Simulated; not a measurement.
## V_Li (site 2) in Li5SbO5 (C2/m), charge +1

One charge state (+1) of a vacancy in Li5SbO5 (C2/m), run in a cell of 88 host atoms with 1 Li taken out.

Program: an electronic-structure code. Level of theory: plane-wave PAW DFT, PBEsol; relaxation and single points of a defect supercell at fixed charge in a uniform background. Results are calculated unless marked as measured.

## (1) The structure

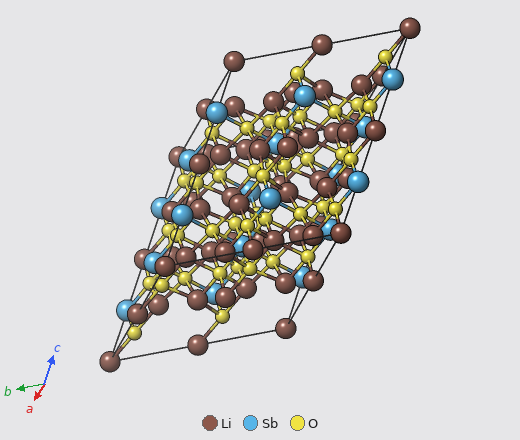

The cell as given, from a free direction (lithium brown, antimony blue, oxygen yellow). Bonds to atoms that aren't drawn are left out. Some periodic images of atoms are drawn too.

The cell holds 87 atoms: 39 Li, 8 Sb and 40 O. Cell: a = 10.478 Å, b = 10.478 Å, c = 11.601 Å, α = 107.4°, β = 107.4°, γ = 45.2°. It derives from Li5SbO5 (space group C2/m). Nearest the centre at fractional (0.500, 0.500, 0.750): O83 at 1.95 Å, O22 at 1.95 Å, O20 at 2.12 Å, O86 at 2.12 Å, Li78 at 2.64 Å, Li16 at 2.64 Å, Sb72 at 2.90 Å, Sb82 at 2.90 Å. The cell carries charge +1.

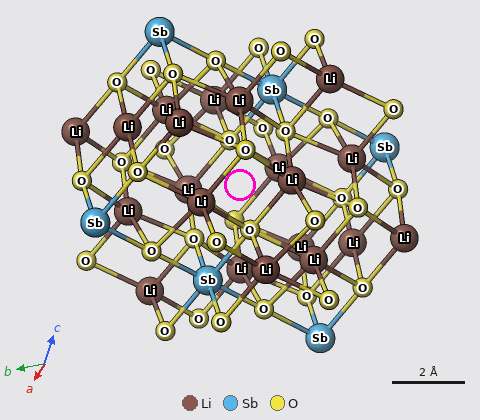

The atoms within 5 Å of the centre. A ring marks the centre wherever it is empty.

As a file:

```xyz
87
Lattice="9.6725 -4.0286 -0.0043 9.6725 4.0286 -0.0043 -3.7619 0.0000 10.9737" Properties=species:S:1:pos:R:3 pbc="T T T"
Li    1.5529    0.0000    3.6041
Li   -0.9405    0.0000    2.7434
Li    5.0423    0.0000    4.7159
Li    2.7493    0.0000    0.7667
Li    6.2387    0.0000    1.8784
Sb    0.0000    0.0000    0.0000
O    -0.1504    0.0000    4.5302
O     4.8363    0.0000   -0.0021
O     6.8633    0.0000    3.7355
O     0.9282    0.0000    1.7471
O     7.9420    0.0000    0.9524
Li   -0.3281    0.0000    9.0909
Li   -2.8214    0.0000    8.2302
Li    3.1614    0.0000   10.2027
Li    0.8683    0.0000    6.2535
Li    4.3578    0.0000    7.3653
Sb   -1.8809    0.0000    5.4868
O    -2.0313    0.0000   10.0170
O     2.9553    0.0000    5.4847
O     4.9824    0.0000    9.2223
O    -0.9527    0.0000    7.2339
O     6.0611    0.0000    6.4392
Li    6.3891    2.0143    3.6020
Li    3.8958    2.0143    2.7413
Li    9.8786    2.0143    4.7137
Li    7.5855    2.0143    0.7645
Li   11.0750    2.0143    1.8763
Sb    4.8363    2.0143   -0.0021
O     4.6858    2.0143    4.5281
O     9.6725    2.0143   -0.0043
O    11.6996    2.0143    3.7333
O     5.7645    2.0143    1.7450
O    12.7783    2.0143    0.9502
Li    4.5082    2.0143    9.0888
Li    2.0149    2.0143    8.2281
Li    7.9977    2.0143   10.2006
Li    5.7046    2.0143    6.2514
Li    9.1941    2.0143    7.3631
Sb    2.9553    2.0143    5.4847
O     2.8049    2.0143   10.0149
O     7.7916    2.0143    5.4826
O     9.8187    2.0143    9.2202
O     3.8836    2.0143    7.2318
O    10.8974    2.0143    6.4371
Li    6.3891   -2.0143    3.6020
Li    3.8958   -2.0143    2.7413
Li    9.8786   -2.0143    4.7137
Li    7.5855   -2.0143    0.7645
Li   11.0750   -2.0143    1.8763
Sb    4.8363   -2.0143   -0.0021
O     4.6858   -2.0143    4.5281
O     9.6725   -2.0143   -0.0043
O    11.6996   -2.0143    3.7333
O     5.7645   -2.0143    1.7450
O    12.7783   -2.0143    0.9502
Li    4.5082   -2.0143    9.0888
Li    2.0149   -2.0143    8.2281
Li    7.9977   -2.0143   10.2006
Li    5.7046   -2.0143    6.2514
Li    9.1941   -2.0143    7.3631
Sb    2.9553   -2.0143    5.4847
O     2.8049   -2.0143   10.0149
O     7.7916   -2.0143    5.4826
O     9.8187   -2.0143    9.2202
O     3.8836   -2.0143    7.2318
O    10.8974   -2.0143    6.4371
Li   11.2254    0.0000    3.5999
Li    8.7321    0.0000    2.7391
Li   14.7149    0.0000    4.7116
Li   12.4218    0.0000    0.7624
Li   15.9112    0.0000    1.8742
Sb    9.6725    0.0000   -0.0043
O     9.5221    0.0000    4.5259
O    14.5088    0.0000   -0.0064
O    16.5359    0.0000    3.7312
O    10.6008    0.0000    1.7428
O    17.6145    0.0000    0.9481
Li    9.3445    0.0000    9.0867
Li   12.8339    0.0000   10.1984
Li   10.5408    0.0000    6.2492
Li   14.0303    0.0000    7.3610
Sb    7.7916    0.0000    5.4826
O     7.6412    0.0000   10.0127
O    12.6279    0.0000    5.4804
O    14.6549    0.0000    9.2180
O     8.7198    0.0000    7.2296
O    15.7336    0.0000    6.4349
```

Screening for the image-charge correction: ε∞ = (3.28, 3.42, 3.24), ε0 = principal values (10.17, 11.71, 14.19), from a response run on this crystal (DFPT, PBEsol) at that run's own cell.

The cell's shortest repeat is 8.1 Å.

## (2) Relaxing the atoms, PBEsol

Each atom starts 0.05 Å or so off its site in a random direction: a symmetric start keeps its symmetry, and would miss off-centre moves and Jahn–Teller distortions. Forces are taken at one point at (¼, ¼, ¼). The cell holds 1 electron fewer than the neutral one, with a uniform background that keeps it neutral on the whole.

A first try with fixed occupations did not converge (60 cycles in all, 52 s). This run has a Fermi–Dirac width of 0.01 eV.

The input, qp1.relax_smeared/input.yaml:

```yaml
crystal:
  lattice:
    - [4.83626049, -2.01428815, -0.002135]
    - [4.83626049, 2.01428815, -0.002135]
    - [-1.88092547, 0.0, 5.48682516]
  atoms:
    - { symbol: Li, position: [0.28832333, 0.28832333, 0.65709259] }
    - { symbol: Li, position: [0.0, 0.0, 0.5] }
    - { symbol: Li, position: [0.6885477, 0.6885477, 0.86002782] }
    - { symbol: Li, position: [0.3114523, 0.3114523, 0.13997218] }
    - { symbol: Li, position: [0.71167667, 0.71167667, 0.34290741] }
    - { symbol: Sb, position: [0.0, 0.0, 0.0] }
    - { symbol: O, position: [0.14502679, 0.14502679, 0.82576217] }
    - { symbol: O, position: [0.5, 0.5, 0.0] }
    - { symbol: O, position: [0.84208943, 0.84208943, 0.68146151] }
    - { symbol: O, position: [0.15791057, 0.15791057, 0.31853849] }
    - { symbol: O, position: [0.85497321, 0.85497321, 0.17423783] }
  supercell: [2, 2, 2]
  defects: [{ vacancy: 78 }]
total_charge: 1
basis:
  ecutwfc: 420
  xc_grid: 2
hamiltonian:
  xc: pbesol
kpoints:
  mp_grid: { grid: [1, 1, 1], shift: [0.25, 0.25, 0.25] }
scf:
  occupations: { method: fermi_dirac, width: 0.01 }
  max_iter: 60
output:
  forces: true
  charged_corrections:
    epsilon: [3.28, 3.42, 3.24]
    static_epsilon: [[14.06, 0.0, 0.71], [0.0, 11.71, 0.0], [0.71, 0.0, 10.3]]
relax:
  f_tol: 0.02
  max_steps: 80
  random_displacement: { amplitude: 0.05, seed: 5323 }
checkpoint:
  write: "../qp1.relax_smeared.run"
  compress: false
  write_wavefunctions: true
  write_every: 100000
```

Run with:

```
$ dft run input.yaml --threads 4 --pin off --max-ram 7536MiB --backend cpu --events-out ev --progress --plain --runs-dir out
```

Numbers of over 12 decimals in the logs are rounded to 6 here.

Log:

```text
[... repeated set-up lines and file paths are left out, and long positions are rounded to six places ...]
Engine: dft, aarch64-unknown-linux-gnu
Pseudopotentials: kind: paw
Pseudopotential: Li, paw, valence charge 3, recommended cutoff 420 eV (normal), Li.paw
Pseudopotential: Sb, paw, valence charge 15, recommended cutoff 420 eV (normal), Sb.paw
Pseudopotential: O, paw, valence charge 6, recommended cutoff 420 eV (normal), O.paw
Functional definition: PBEsol
  exchange = pbesol_x
  correlation = pbesol_c
Crystal: 87 atoms, lattice volume = 855.080 Å³
Basis set: ecut = 420 eV, 16739 PW (Γ), exchange–correlation on 144×144×160 points (8 copies of the dense FFT grid, shifted against one another)
Bands: 325, of which v1, the nominal top of the filled ones, is band 238 counted from 1 (237 counted from 0)
Symmetry: 1 space group operations
k-points: 1
Non-local potential: Li, projectors of the file, l = 0: 3, l = 1: 2, l = 2: 1
Non-local potential: Sb, projectors of the file, l = 0: 2, l = 1: 2, l = 2: 2, l = 3: 2
Non-local potential: O, projectors of the file, l = 0: 2, l = 1: 2, l = 2: 1
PAW form: soft (Blöchl's): semilocal exchange-correlation on the pseudo side does not see the compensation charge
PAW frozen core: Sb, regenerated for the run's functional, and the local potential with it (the file was generated under x = pbe(κ = 0.804, μ = 0.219515), c = pbe(β = 0.066725))
PAW frozen core: O, regenerated for the run's functional, and the local potential with it (the file was generated under x = pbe(κ = 0.804, μ = 0.219515), c = pbe(β = 0.066725))
PAW one-centre angular grid: Li, 110 points (default); XC on 64 Gauss nodes
PAW one-centre angular grid: Sb, 590 points (default); XC on 64 Gauss nodes
PAW one-centre angular grid: O, 110 points (default); XC on 64 Gauss nodes
Initial density: superposition of atomic densities (neutral atoms scaled as one to the charged cell's electrons: chi_scale 0, normalization atom), corrected by the library's trained network
Initial wavefunctions: pseudopotential atomic-orbital guess
Functional: x = pbesol(κ = 0.804, μ = 0.123457), c = pbesol(β = 0.046)
SCF iter   1: F=—  HF=-81682.667356 eV  |F-HF|=—  |Δ(HF+E_count)|=         —  Δρ=2.55e-2  dr2=8.49e0  ethr=1.77e-3  ⟨swp⟩=5.0  Hψ=1282  notcnv=0  defer=61
preconditioner: auto → Resta (q_TF=auto, 2.475 Å⁻¹)  ε∞=3.3  [insulator: Δε(μ)=0.337 eV  Ē_g=14.957 eV  σ=0.010 eV  W_gap=1.00  n_scr=210 (ndim 8)  ℏωp=22.6 eV  f_vac=0.094  D(μ)=0.00/eV (n_scr^D=0)  ε∞_Penn≈3.3]
SCF iter   2: F=—  HF=-81682.615746 eV  |F-HF|=—  |Δ(HF+E_count)|=   5.16e-2  Δρ=3.14e-2  dr2=9.40e0  ethr=1.77e-3  ⟨swp⟩=2.0  Hψ=534  notcnv=0  defer=81
SCF iter   3: F=—  HF=-81681.423575 eV  |F-HF|=—  |Δ(HF+E_count)|=    1.19e0  Δρ=1.74e-2  dr2=3.74e0  ethr=1.77e-3  ⟨swp⟩=2.0  Hψ=384  notcnv=0  defer=82
SCF iter   4: F=—  HF=-81681.305390 eV  |F-HF|=—  |Δ(HF+E_count)|=   1.18e-1  Δρ=1.33e-2  dr2=2.37e0  ethr=7.87e-4  ⟨swp⟩=1.0  Hψ=243  notcnv=0  defer=82
SCF iter   5: F=—  HF=-81681.188585 eV  |F-HF|=—  |Δ(HF+E_count)|=   1.17e-1  Δρ=7.30e-3  dr2=6.59e-1  ethr=4.99e-4  ⟨swp⟩=2.0  Hψ=244  notcnv=0  defer=82
SCF iter   6: F=—  HF=-81681.152779 eV  |F-HF|=—  |Δ(HF+E_count)|=   3.58e-2  Δρ=4.39e-3  dr2=2.08e-1  ethr=1.38e-4  ⟨swp⟩=2.0  Hψ=246  notcnv=0  defer=82
SCF iter   7: F=—  HF=-81681.149170 eV  |F-HF|=—  |Δ(HF+E_count)|=   3.61e-3  Δρ=3.66e-3  dr2=1.48e-1  ethr=4.37e-5  ⟨swp⟩=1.0  Hψ=243  notcnv=0  defer=82
SCF iter   8: F=—  HF=-81681.167728 eV  |F-HF|=—  |Δ(HF+E_count)|=   1.86e-2  Δρ=6.91e-3  dr2=5.76e-1  ethr=3.11e-5  ⟨swp⟩=2.0  Hψ=258  notcnv=0  defer=82  recentre
SCF iter   9: F=—  HF=-81681.144796 eV  |F-HF|=—  |Δ(HF+E_count)|=   2.29e-2  Δρ=2.28e-3  dr2=6.83e-2  ethr=3.11e-5  ⟨swp⟩=1.0  Hψ=374  notcnv=0  defer=82
SCF iter  10: F=—  HF=-81681.142336 eV  |F-HF|=—  |Δ(HF+E_count)|=   2.46e-3  Δρ=1.85e-3  dr2=3.96e-2  ethr=1.44e-5  ⟨swp⟩=2.0  Hψ=245  notcnv=0  defer=82
SCF iter  11: F=—  HF=-81681.141264 eV  |F-HF|=—  |Δ(HF+E_count)|=   1.07e-3  Δρ=8.18e-4  dr2=7.69e-3  ethr=8.32e-6  ⟨swp⟩=1.0  Hψ=243  notcnv=0  defer=82
SCF iter  12: F=—  HF=-81681.140622 eV  |F-HF|=—  |Δ(HF+E_count)|=   6.42e-4  Δρ=8.97e-4  dr2=9.21e-3  ethr=1.61e-6  ⟨swp⟩=1.0  Hψ=243  notcnv=0  defer=82
SCF iter  13: F=—  HF=-81681.140414 eV  |F-HF|=—  |Δ(HF+E_count)|=   2.08e-4  Δρ=6.70e-4  dr2=5.12e-3  ethr=1.61e-6  ⟨swp⟩=1.0  Hψ=243  notcnv=0  defer=82
SCF iter  14: F=—  HF=-81681.140447 eV  |F-HF|=—  |Δ(HF+E_count)|=   3.36e-5  Δρ=7.97e-4  dr2=8.01e-3  ethr=1.08e-6  ⟨swp⟩=1.0  Hψ=243  notcnv=0  defer=82
SCF iter  15: F=—  HF=-81681.140284 eV  |F-HF|=—  |Δ(HF+E_count)|=   1.64e-4  Δρ=3.61e-4  dr2=1.58e-3  ethr=1.08e-6  ⟨swp⟩=1.0  Hψ=243  notcnv=0  defer=82
SCF iter  16: F=—  HF=-81681.140240 eV  |F-HF|=—  |Δ(HF+E_count)|=   4.38e-5  Δρ=1.78e-4  dr2=3.65e-4  ethr=3.31e-7  ⟨swp⟩=1.0  Hψ=243  notcnv=0  defer=82
SCF iter  17: F=—  HF=-81681.140218 eV  |F-HF|=—  |Δ(HF+E_count)|=   2.22e-5  Δρ=1.01e-4  dr2=1.20e-4  ethr=7.67e-8  ⟨swp⟩=1.0  Hψ=243  notcnv=0  defer=82
SCF iter  18: F=—  HF=-81681.140210 eV  |F-HF|=—  |Δ(HF+E_count)|=   7.44e-6  Δρ=4.89e-5  dr2=2.60e-5  ethr=2.52e-8  ⟨swp⟩=1.0  Hψ=243  notcnv=0  defer=82
SCF iter  19: F=—  HF=-81681.140209 eV  |F-HF|=—  |Δ(HF+E_count)|=   1.23e-6  Δρ=3.48e-5  dr2=1.31e-5  ethr=5.45e-9  ⟨swp⟩=1.0  Hψ=243  notcnv=0  defer=82
SCF iter  20: F=-81681.140202 eV  HF=-81681.140208 eV  |F-HF|=6.76e-6  |Δ(HF+E_count)|=   6.36e-7  Δρ=2.73e-5  dr2=7.72e-6  ethr=2.10e-9  ⟨swp⟩=3.0  Hψ=766  notcnv=0
SCF 1 converged in 20 iterations: F = -81681.140202 eV  dr2 = 7.72e-6
  greatest PAW one-centre occupation: 1.000 electrons in one spin orbital (limit 2), on the Li atom at site 47 (counted from 0), in its partial waves of l = 0
relax step   1: F+E_penalty+E_count = -81681.14020164 eV  Δ(F+E_penalty+E_count) = +0.000e0 eV  max|allowed force component| = 2.023e0 eV/Å  Δτ_max = 0.0000 Å  (20 SCF iters, dr2 threshold 1.00e-5 eV, accepted)
[... the SCF cycles and remarks between the steps are left out from here to the last step ...]
relax step   2: F+E_penalty+E_count = -81682.11086405 eV  Δ(F+E_penalty+E_count) = -9.707e-1 eV  max|allowed force component| = 7.182e-1 eV/Å  Δτ_max = 0.1385 Å  (12 SCF iters, dr2 threshold 1.00e-4 eV, accepted)
relax step   3: F+E_penalty+E_count = -81682.44462816 eV  Δ(F+E_penalty+E_count) = -3.338e-1 eV  max|allowed force component| = 1.444e-1 eV/Å  Δτ_max = 0.1840 Å  (22 SCF iters, dr2 threshold 3.22e-5 eV, accepted)
relax step   4: F+E_penalty+E_count = -81682.48866479 eV  Δ(F+E_penalty+E_count) = -4.404e-2 eV  max|allowed force component| = 4.734e-2 eV/Å  Δτ_max = 0.1532 Å  (14 SCF iters, dr2 threshold 1.30e-6 eV, accepted)
SCF iter   1: F=—  HF=-81682.493935 eV  |F-HF|=—  |Δ(HF+E_count)|=         —  Δρ=1.31e-3  dr2=1.30e-2  ethr=2.03e-5  ⟨swp⟩=5.0  Hψ=821  notcnv=0  defer=82
SCF iter   2: F=—  HF=-81682.492896 eV  |F-HF|=—  |Δ(HF+E_count)|=   1.04e-3  Δρ=5.80e-4  dr2=2.68e-3  ethr=2.73e-6  ⟨swp⟩=2.0  Hψ=577  notcnv=0  defer=82
SCF iter   3: F=—  HF=-81682.492733 eV  |F-HF|=—  |Δ(HF+E_count)|=   1.63e-4  Δρ=4.11e-4  dr2=2.09e-3  ethr=5.62e-7  ⟨swp⟩=2.0  Hψ=363  notcnv=0  defer=82
SCF iter   4: F=—  HF=-81682.492565 eV  |F-HF|=—  |Δ(HF+E_count)|=   1.68e-4  Δρ=2.60e-4  dr2=8.53e-4  ethr=4.39e-7  ⟨swp⟩=2.0  Hψ=328  notcnv=0  defer=82
SCF iter   5: F=—  HF=-81682.492498 eV  |F-HF|=—  |Δ(HF+E_count)|=   6.71e-5  Δρ=1.75e-4  dr2=3.26e-4  ethr=1.79e-7  ⟨swp⟩=1.0  Hψ=243  notcnv=0  defer=82
SCF iter   6: F=—  HF=-81682.492508 eV  |F-HF|=—  |Δ(HF+E_count)|=   9.82e-6  Δρ=1.26e-4  dr2=1.83e-4  ethr=6.85e-8  ⟨swp⟩=1.0  Hψ=243  notcnv=0  defer=82
SCF iter   7: F=—  HF=-81682.492505 eV  |F-HF|=—  |Δ(HF+E_count)|=   2.67e-6  Δρ=9.84e-5  dr2=9.43e-5  ethr=3.84e-8  ⟨swp⟩=1.0  Hψ=243  notcnv=0  defer=82
SCF iter   8: F=—  HF=-81682.491980 eV  |F-HF|=—  |Δ(HF+E_count)|=   5.25e-4  Δρ=4.29e-5  dr2=2.27e-5  ethr=1.98e-8  ⟨swp⟩=2.0  Hψ=244  notcnv=0  defer=82
SCF iter   9: F=—  HF=-81682.491980 eV  |F-HF|=—  |Δ(HF+E_count)|=   4.94e-7  Δρ=2.04e-5  dr2=5.45e-6  ethr=4.77e-9  ⟨swp⟩=2.0  Hψ=250  notcnv=0  defer=82
SCF iter  10: F=—  HF=-81682.491979 eV  |F-HF|=—  |Δ(HF+E_count)|=   1.29e-7  Δρ=1.47e-5  dr2=3.05e-6  ethr=1.15e-9  ⟨swp⟩=1.0  Hψ=243  notcnv=0  defer=82
SCF iter  11: F=—  HF=-81682.491979 eV  |F-HF|=—  |Δ(HF+E_count)|=   2.14e-7  Δρ=1.11e-5  dr2=1.65e-6  ethr=6.41e-10  ⟨swp⟩=1.0  Hψ=243  notcnv=0  defer=82
SCF iter  12: F=—  HF=-81682.491979 eV  |F-HF|=—  |Δ(HF+E_count)|=   2.01e-7  Δρ=5.37e-6  dr2=3.43e-7  ethr=3.47e-10  ⟨swp⟩=2.0  Hψ=338  notcnv=0  defer=82
SCF iter  13: F=—  HF=-81682.491979 eV  |F-HF|=—  |Δ(HF+E_count)|=   3.44e-8  Δρ=3.15e-6  dr2=1.07e-7  ethr=7.21e-11  ⟨swp⟩=2.0  Hψ=432  notcnv=0  defer=82
SCF iter  14: F=-81682.491979 eV  HF=-81682.491979 eV  |F-HF|=2.99e-8  |Δ(HF+E_count)|=   7.92e-9  Δρ=1.72e-6  dr2=3.44e-8  ethr=2.10e-11  ⟨swp⟩=3.0  Hψ=767  notcnv=0
SCF 5 converged in 14 iterations: F = -81682.491979 eV  dr2 = 3.44e-8
relax step   5: F+E_penalty+E_count = -81682.49197894 eV  Δ(F+E_penalty+E_count) = -3.314e-3 eV  max|allowed force component| = 1.112e-2 eV/Å  Δτ_max = 0.0270 Å  (14 SCF iters, accepted)
NSCF: frozen V_eff on 1 k-points
the band table was solved once a step of the walk had ended and its energy, with any forces and stress, was formed, with the checks that follow a solve (1391 applications of the Hamiltonian). They found nothing against the state; [...]
SCF converged after 14 iterations
Free energy (F): -81682.491979 eV
Harris-Foulkes:  -81682.491979 eV  (|F-HF|=2.99e-8)
Internal energy: -81682.457600 eV  (E = F + TS)
E sigma→0 (E₀):  -81682.474789 eV
Entropy (-TS):   -0.034379 eV (-0.395 meV/atom)
Fermi energy:    4.732833 eV
--- Per-component energies (eV) ---
  E_band       = -5075.298083
  E_kinetic    = 9587.275717
  E_local      = -36391.267099  (includes V_loc(G=0)·N_el)
  E_nonlocal   = 3634.733437
  E_hartree    = 14576.525027
  E_xc         = -4456.093696
  E_vxc        = -5090.348292  (∫ρ·V_xc dr)
  E_paw        = -42935.725776  (= ΣΔE_a)
  E_vpaw       = -5968.840400  (= ΣTr[D̂ρ^β])
  E_aug_tail   = 0.098187  (compensation charges beyond the density's cutoff)
  E_ewald      = -25702.069768
  E_core_change = 4.066372  (= ΣΔE_core)
  E_smearing   = -0.034379  (= −TS)
  E_closure    = -0.000000  (closes the sum)
  E_deformation_potential = 16.289231  (in the stress; not in F)
  Σ components = -81682.491979   (vs F -81682.491979, Δ=0.00e0)
--- Forces (eV/Å), atoms counted from 1 ---
  atom   1  Li     0.00270984     0.00024951    -0.00334873
  atom   2  Li     0.00072523    -0.00052394     0.00078968
  [... 13 atoms left out ...]
  atom  16  Li    -0.00196624    -0.00087096    -0.00720977
  [... 3 atoms left out ...]
  atom  20  O     -0.00718299     0.00073279     0.00431627
  [... 1 atom left out ...]
  atom  22  O      0.00169790    -0.00018589    -0.00407352
  [... 13 atoms left out ...]
  atom  36  Li     0.00240488     0.00072194     0.00155286
  [... 21 atoms left out ...]
  atom  58  Li     0.00154820     0.00026277     0.00023496
  [... 13 atoms left out ...]
  atom  72  Sb     0.00274697     0.00097718    -0.00326406
  [... 5 atoms left out ...]
  atom  78  Li     0.00207590     0.00028663     0.00823313
  [... 3 atoms left out ...]
  atom  82  Sb    -0.00578178     0.00069226     0.00465050
  atom  83  O     -0.00169838     0.00021185     0.00223788
  [... 2 atoms left out ...]
  atom  86  O      0.00505216     0.00040103    -0.00640030
  [... 1 atom left out ...]
  max |Σ_I F_I| component: 7.30e-5 eV/Å
--- Charged-cell corrections in eV (Makov–Payne, q = +1.000 e, ε = [[14.060, 0.000, 0.710], [0.000, 11.710, 0.000], [0.710, 0.000, 10.300]]) ---
  F (periodic)     = -81682.491979  (uncorrected; the corrections below are reported, never added to it)
  E_corr1          = +0.174125  (monopole, q²α_M/2ε̄L, of the cell on which ε is isotropic)
  F Makov-Payne    = -81682.317854  (F + E_corr1; no measured alignment; for a localised charge, not one spread in a band: unchecked)
  no potential alignment in this run, which stands beside a crystal: run the host's input off dft write-host-input, and read the two finished runs by dft place-levels (neither reads a slab, a wire or a sheet, whose cell leaves a vacuum)
--- Band table (eV) ---
  k-point 0: bands = ["-37.5684", "-37.5634", "-37.5058", "-37.4979", [... 317 left out ...] "17.0382", "17.1221", "17.1402", "17.3056"]
--- Relaxed structure (5 steps of the walk, 5 accepted, 0 SCFs on fresh bases) ---
  F+E_penalty+E_count = -81682.49197894 eV   max|allowed force component| = 1.112e-2 eV/Å
  atoms:
    - { symbol: Li, position: [0.146470, 0.146491, 0.329925] }
    - { symbol: Li, position: [-0.000116, -0.000426, 0.249655] }
    [... 13 atoms left out ...]
    - { symbol: Li, position: [0.366400, 0.366506, 0.679116] }
    [... 3 atoms left out ...]
    - { symbol: O, position: [0.414069, 0.414757, 0.849146] }
    [... 1 atom left out ...]
    - { symbol: O, position: [0.424907, 0.424434, 0.576078] }
    [... 13 atoms left out ...]
    - { symbol: Li, position: [0.344660, 0.838353, 0.927647] }
    [... 21 atoms left out ...]
    - { symbol: Li, position: [0.838160, 0.344793, 0.927592] }
    [... 13 atoms left out ...]
    - { symbol: Sb, position: [0.498390, 0.498493, -0.001727] }
    [... 5 atoms left out ...]
    - { symbol: Li, position: [0.632971, 0.633096, 0.820159] }
    [... 3 atoms left out ...]
    - { symbol: Sb, position: [0.501061, 0.501162, 0.501068] }
    - { symbol: O, position: [0.574727, 0.575050, 0.923305] }
    [... 2 atoms left out ...]
    - { symbol: O, position: [0.586300, 0.583962, 0.650181] }
    [... 1 atom left out ...]
```

Run time: 2 min. Hardware: 4 threads of Arm Neoverse V1, shared host; peak memory 1.9 GiB; 7.5 min of CPU time.

(Continued in part 2 of 2.)

[Logs are printed without paths, hosts, clocks, repeated set-up lines and the standing remarks that a program may print on its own settings, such as how far it seeks lower states.]

[Hosts, paths, dates, database ids (printed as entryN), source tags and the programs' standing remarks are cut or masked in the printed files.]

[A defect's name tells the site on which it was built; relaxed atoms can leave that site.]

[For some hosts the program warned that the k-mesh of the response run may be too coarse for force constants and the static dielectric constant; such warnings are not shown here.]
